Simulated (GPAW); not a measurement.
TlBr (Pm-3m): refractive index against wavelength

The refractive index of TlBr (Pm-3m) below the direct gap (2.09 eV on the mesh) is read from one computed spectrum, n = √(Re ε).

The structure is cubic, space group Pm-3m (No. 221). Conventional cell: a = 3.980 Å, b = 3.980 Å, c = 3.980 Å, α = 90.00°, β = 90.00°, γ = 90.00°. Tl on site a has 8 Br at 3.45 Å as nearest neighbours. Br on site b is surrounded by 8 Tl at 3.45 Å.

Method: GPAW 26.7.0, PBE, RPA, k-mesh 9×9×9, local fields up to 60 eV, Lorentzian half width 0.15 eV.

Launch of the response step: `OMP_NUM_THREADS=1 python df.py`. The run took 2.0 min, its band step included, on 1 thread of Arm Neoverse V1, on a shared host.

```
wavelength (nm)  photon energy E (eV)       n
           3000                 0.413  2.3794
           2000                 0.620  2.3898
           1550                 0.800  2.4026
           1310                 0.946  2.4159
           1064                 1.165       ?
            850                 1.459  2.4898
```

In the single-oscillator model n² − 1 = E₀E_d/(E₀² − E²), so 1/(n² − 1) = E₀/E_d − E²/(E₀E_d) is linear in E².

Working, on the rows shown:

| x = E² (eV²) | y = 1/(n² − 1) |
| --- | --- |
| 0.170801 | 0.214521 |
| 0.384302 | 0.212263 |
| 0.639837 | 0.209534 |
| 0.895757 | 0.206758 |
| 2.12762 | 0.192341 |

Means: x̄ = 0.84366, ȳ = 0.20708. Σ(x − x̄)(y − ȳ) = -0.02683, Σ(x − x̄)² = 2.357. Slope = -0.02683 / 2.357 = -0.01138; intercept = ȳ − slope · x̄ = 0.21669. Turned back into n, the line misses the rows shown by at most 0.0013.

Problem. Fill in the last column of the withheld row.

Solution. At x = 1.3578 the line gives y = 0.20123, that is 2.4432. The run gave 2.4416, so the interpolation is off by 0.0016, 1.5 % of the range in the table.

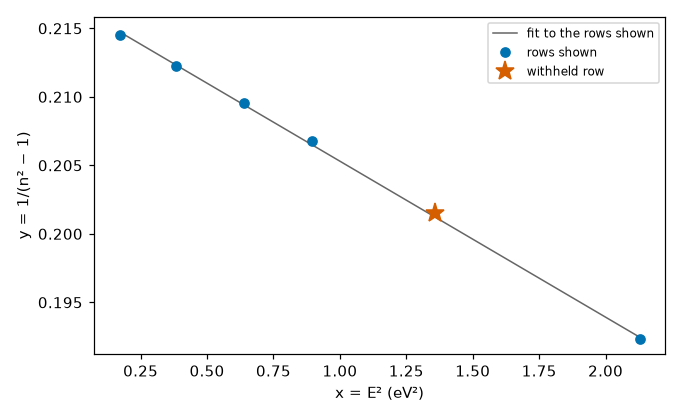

Refitted with all rows, the slope is -0.01133 and the intercept 0.21669. These give E₀ = √(intercept/−slope) = 4.37 eV and E_d = E₀/intercept = 20.2 eV; E₀ is 2.1 times the direct gap. The electronic limit at long wavelengths, without lattice vibrations, is n = √(1 + 1/intercept) = 2.370. Excitons are left out. The values come from a sum over the points of one k-mesh and carry its error, which grows as the direct gap shrinks. Spin-orbit coupling is left out.

[Logs are printed without paths, hosts, clocks, repeated set-up lines and the standing remarks that a program may print on its own settings, such as how far it seeks lower states.]
